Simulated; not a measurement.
Single-point calculation of TaRu

System: TaRu (2 atoms in the cell).
Method: DFT, r2SCAN, plane waves, PAW, no spin polarisation.

The structure derives from an entry of the Crystallography Open Database. Figures and captions count atoms from 1; the log counts them from 0 in places.

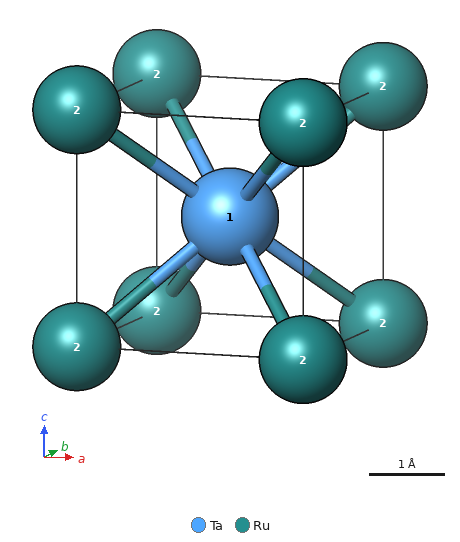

*The structure as given in the input (ball-and-stick view of the cell of the calculation, seen slightly off an axis; atoms are numbered from 1 in the order of the input).*

Near neighbours in the crystal (not all of them lie inside the picture): Ta has 8 Ru at 2.80 Å; Ru has 8 Ta at 2.80 Å.

**Key numbers**

| quantity | value |
| --- | --- |
| outcome | converged |
| space group (tolerance 0.01 Å) | Pm-3m (221) |
| electrons treated | 29 |
| free energy | −15835.5269 eV |
| Fermi energy | 20.146 eV |
| pressure | −16.26 GPa |
| largest force (length of the vector) | under 0.001 eV/Å |
| hardware | 1 thread of an x86-64 CPU, shared host |
| wall time | 5.1 s |
| peak memory | 0.49 GiB |

**Remarks**

Settings chosen away from the usual ones: basis.ecutwfc = "29.4 Ry". The program warns: the cutoff is below the recommended one; the field gradients leave out spin–orbit coupling. Spin–orbit coupling is left out, which matters for Ta.

**Input file**
```yaml
crystal:
  lattice:
    - [3.22893902, 0.0, 0.0]
    - [0.0, 3.22893902, 0.0]
    - [0.0, 0.0, 3.22893902]
  atoms:
    - { symbol: Ta, position: [0.5, 0.5, 0.5] }
    - { symbol: Ru, position: [0.0, 0.0, 0.0] }
kpoints:
  mp_grid: { grid: [13, 13, 13] }
scf:
  occupations: { method: fermi_dirac, width: 0.03 }
hamiltonian:
  xc: r2scan
  pseudopotentials: { kind: paw }
output:
  forces: true
  stress: true
  eigenvalues: true
  efg: { contact_densities: true }
basis:
  ecutwfc: "29.4 Ry"
```

Command:
```bash
dft run input.yaml --threads 1 --pin off --max-ram 2048MiB --backend cpu --events-out ev --progress --plain --runs-dir out
```

**Output**
```
Warning: basis.ecutwfc = 400.00737781602356 eV is below the records' recommended 500 eV, and the density's cutoff is lower with it unless basis.ecutrho_ratio is high enough to keep the records' density cutoff: compare with a run at a higher cutoff
Ru, Ta: output.efg is read without spin–orbit coupling, which moves field gradients at and beside such atoms by some per cent and up to a factor of two; PAW files take it under magnetization.noncollinear and magnetization.spin_orbit
Engine: dft, x86_64-unknown-linux-gnu
Pseudopotentials: kind: paw
Pseudopotential: Ta, paw, valence charge 13, recommended cutoff 500 eV (meta_gga), Ta.paw
Pseudopotential: Ru, paw, valence charge 16, recommended cutoff 500 eV (meta_gga), Ru.paw
Functional definition: r2SCAN
  parameter k0 = 0.174
  parameter k1 = 0.065
  parameter a1 = 4.9479
  exchange = r2scan_x(k0 = k0, k1 = k1, a1 = a1)
  correlation = r2scan_c
Crystal: 2 atoms, lattice volume = 33.665 Å³
Basis set: ecut = 400.00737781602356 eV, 619 PW (Γ), exchange–correlation on 96×96×96 points (64 copies of the dense FFT grid, shifted against one another)
Bands: 19, of which v1, the nominal top of the filled ones, is band 15 counted from 1 (14 counted from 0)
Symmetry: 48 space group operations
Space group: Pm-3m (ITA 221), of the structure as read, at distance tolerance 3.2e-5 Å
k-points: 84 of 2197
Non-local potential: Ta, projectors of the file, l = 0: 3, l = 1: 2, l = 2: 2, l = 3: 1
Non-local potential: Ru, projectors of the file, l = 0: 3, l = 1: 2, l = 2: 2, l = 3: 1
PAW form: soft (Blöchl's): semilocal exchange-correlation on the pseudo side does not see the compensation charge
PAW frozen core: Ta, regenerated for the run's functional (the file was generated under x = pbe(κ = 0.804, μ = 0.2195149727645171), c = pbe(β = 0.06672455060314922))
PAW frozen core: Ru, regenerated for the run's functional (the file was generated under x = pbe(κ = 0.804, μ = 0.2195149727645171), c = pbe(β = 0.06672455060314922))
PAW one-centre angular grid: Ta, 590 points (default); XC on 160 Gauss nodes
PAW one-centre angular grid: Ru, 590 points (default); XC on 160 Gauss nodes
Initial density: superposition of atomic densities (neutral atoms: chi_scale 0, normalization atom), corrected by the library's trained network
Initial wavefunctions: pseudopotential atomic-orbital guess
Functional: x = r2scan, c = r2scan; τ floored in thin density (d = 2e-4 eV/Å³)
SCF iter   1: F=—  HF=-15835.511783 eV  |F-HF|=—  |Δ(HF+E_count)|=         —  Δρ=7.55e-3  dr2=7.51e-3  dr2_τ=3.03e-2  ethr=1.77e-3  ⟨swp⟩=5.7  Hψ=6972  notcnv=0
preconditioner: auto → none  [metal: Δε(μ)=0.025 eV  Ē_g=5.472 eV  σ=0.030 eV  W_gap=0.20  n_scr=6 (ndim 8)  ℏωp=23.1 eV  f_vac=0.000  D(μ)=3.86/eV (n_scr^D=56)  sad-step TF]
SCF iter   2: F=—  HF=-15835.525745 eV  |F-HF|=—  |Δ(HF+E_count)|=   1.40e-2  Δρ=4.89e-3  dr2=4.49e-3  dr2_τ=2.43e-4  ethr=2.59e-5  ⟨swp⟩=2.0  Hψ=3860  notcnv=0  defer=4
SCF iter   3: F=—  HF=-15835.537205 eV  |F-HF|=—  |Δ(HF+E_count)|=   1.15e-2  Δρ=1.33e-2  dr2=1.08e-1  dr2_τ=6.98e-3  ethr=1.55e-5  ⟨swp⟩=2.1  Hψ=2774  notcnv=0  defer=4  recentre
SCF iter   4: F=—  HF=-15835.526865 eV  |F-HF|=—  |Δ(HF+E_count)|=   1.03e-2  Δρ=7.32e-4  dr2=1.93e-4  dr2_τ=3.45e-5  ethr=1.55e-5  ⟨swp⟩=2.1  Hψ=2964  notcnv=0  defer=4
SCF iter   5: F=—  HF=-15835.526914 eV  |F-HF|=—  |Δ(HF+E_count)|=   4.99e-5  Δρ=5.14e-4  dr2=1.29e-4  dr2_τ=9.18e-6  ethr=6.65e-7  ⟨swp⟩=2.2  Hψ=2123  notcnv=0  defer=4
SCF iter   6: F=—  HF=-15835.526922 eV  |F-HF|=—  |Δ(HF+E_count)|=   7.23e-6  Δρ=2.36e-4  dr2=2.68e-5  dr2_τ=3.47e-7  ethr=4.45e-7  ⟨swp⟩=1.0  Hψ=1592  notcnv=0  defer=4
SCF iter   7: F=—  HF=-15835.526925 eV  |F-HF|=—  |Δ(HF+E_count)|=   3.06e-6  Δρ=5.98e-5  dr2=1.69e-6  dr2_τ=2.12e-8  ethr=9.23e-8  ⟨swp⟩=1.0  Hψ=1592  notcnv=0  defer=4
SCF iter   8: F=—  HF=-15835.526925 eV  |F-HF|=—  |Δ(HF+E_count)|=   1.27e-7  Δρ=1.71e-5  dr2=1.38e-7  dr2_τ=6.96e-9  ethr=5.83e-9  ⟨swp⟩=1.4  Hψ=1746  notcnv=0  defer=4
SCF iter   9: F=-15835.526925 eV  HF=-15835.526925 eV  |F-HF|=5.45e-9  |Δ(HF+E_count)|=   5.08e-9  Δρ=4.06e-6  dr2=8.00e-9  dr2_τ=3.55e-10  ethr=3.45e-10  ⟨swp⟩=4.1  Hψ=4900  notcnv=0
the search or the solves at the SCF's close seem to have found levels that the self-consistency loop had missed (the run counts 1). By its estimate they hold under 1e-12 electrons; where the run keeps them, the occupations were computed again with them
SCF 1 converged in 9 iterations: F = -15835.526925 eV  dr2 = 8.00e-9
  greatest PAW one-centre occupation: 0.998 electrons in one spin orbital (limit 2), on the Ta atom at site 0 (counted from 0), in its partial waves of l = 0
```

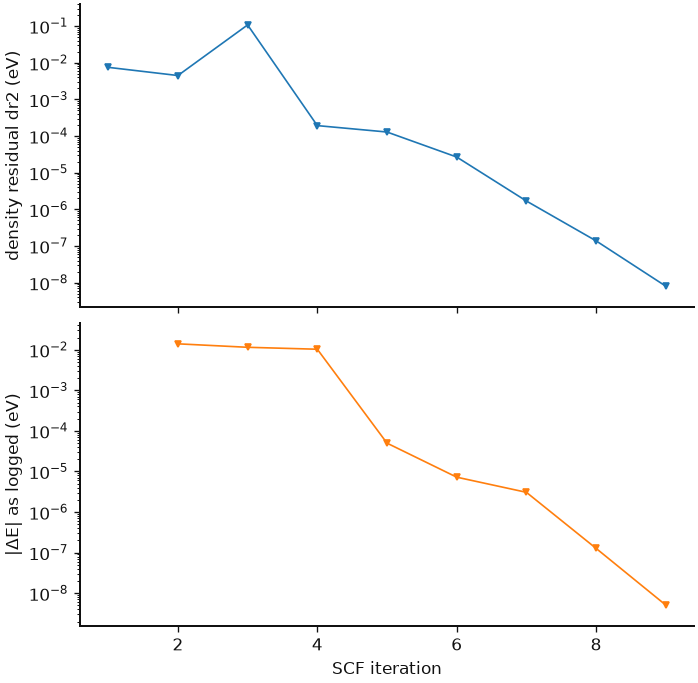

*Convergence of the self-consistent field: density residual dr2 and size of the energy change against the SCF iteration.*

The residual comes down, with one marked jump up, by a factor of about 25, at step 3.

```
SCF converged after 9 iterations
Free energy (F): -15835.526925 eV
Harris-Foulkes:  -15835.526925 eV  (|F-HF|=5.45e-9)
Internal energy: -15835.515699 eV  (E = F + TS)
E sigma→0 (E₀):  -15835.521312 eV
Entropy (-TS):   -0.011226 eV (-5.613 meV/atom)
Fermi energy:    20.145711 eV
--- Per-component energies (eV) ---
  E_band       = -242.191070
  E_kinetic    = 876.167474
  E_local      = -2022.346786  (includes V_loc(G=0)·N_el)
  E_nonlocal   = 356.564854
  E_hartree    = 676.170873
  E_xc         = -387.044769
  E_vxc        = -486.610170  (∫ρ·V_xc dr)
  E_paw        = -11901.310653  (= ΣΔE_a)
  E_vpaw       = -348.195253  (= ΣTr[D̂ρ^β])
  E_aug_tail   = 0.000077  (compensation charges beyond the density's cutoff)
  E_vtau       = 29.888757  (kinetic-family band-sum trace: ∫τ·v_τ [+ j·A + Jᵃ·Aᵃ] dr)
  E_ewald      = -3432.649533
  E_core_change = -1.067236  (= ΣΔE_core)
  E_smearing   = -0.011226  (= −TS)
  E_closure    = 0.000000  (closes the sum)
  Σ components = -15835.526925   (vs F -15835.526925, Δ=0.00e0)
--- Forces (eV/Å), atoms counted from 1 ---
  atom   1  Ta     0.00000000    -0.00000000     0.00000000
  atom   2  Ru    -0.00000000     0.00000000     0.00000000
  max |Σ_I F_I| component: 3.06e-29 eV/Å
--- Stress (GPa, compression-positive) ---
      -16.260317       0.000000       0.000000
        0.000000     -16.260317       0.000000
        0.000000       0.000000     -16.260317
  P = ⅓ Tr σ = -16.2603 GPa (-162.603 kbar)
--- PAW observables at the nuclei: V_zz in 10²¹ V/m², potentials from the cell's mean, atoms counted from 1 ---
  atom   1  Ta V_zz =    +0.000000   η = 0.0000   by run symmetry: forbidden
            electrostatic potential = -14499.260893 V   contact ρ = 8150777.365736 e/Å³
  atom   2  Ru V_zz =    +0.000000   η = 0.0000   by run symmetry: forbidden
            electrostatic potential = -6803.405530 V   contact ρ = 718991.760496 e/Å³
--- Band table (eV; the first three rows and the last of 84) ---
  k-point 0: bands = ["-55.2483", "-50.6312", "-24.4327", "-24.4327", "-24.4327", "-16.2937", "-16.2937", "-16.2937", "11.0507", "14.3290", "14.3290", "17.7026", "17.7026", "17.7026", "21.1385", "21.1385", "23.9982", "23.9982", "23.9982"]
  k-point 1: bands = ["-55.2479", "-50.6308", "-24.4376", "-24.4318", "-24.4318", "-16.3105", "-16.2936", "-16.2936", "11.1807", "14.3950", "14.4226", "17.6887", "17.6887", "17.7436", "20.9923", "21.1883", "23.5752", "23.5752", "23.9146"]
  k-point 2: bands = ["-55.2466", "-50.6295", "-24.4513", "-24.4293", "-24.4293", "-16.3569", "-16.2933", "-16.2933", "11.5607", "14.5910", "14.6818", "17.6549", "17.6549", "17.8621", "20.5806", "21.3173", "22.7080", "22.7080", "23.6800"]
  k-point 83: bands = ["-55.2287", "-50.6011", "-24.5026", "-24.5020", "-24.5020", "-16.5240", "-16.5240", "-16.5223", "16.0380", "16.1721", "16.1721", "17.1508", "17.1508", "17.1666", "19.9011", "19.9011", "24.1551", "24.1551", "27.3567"]
```
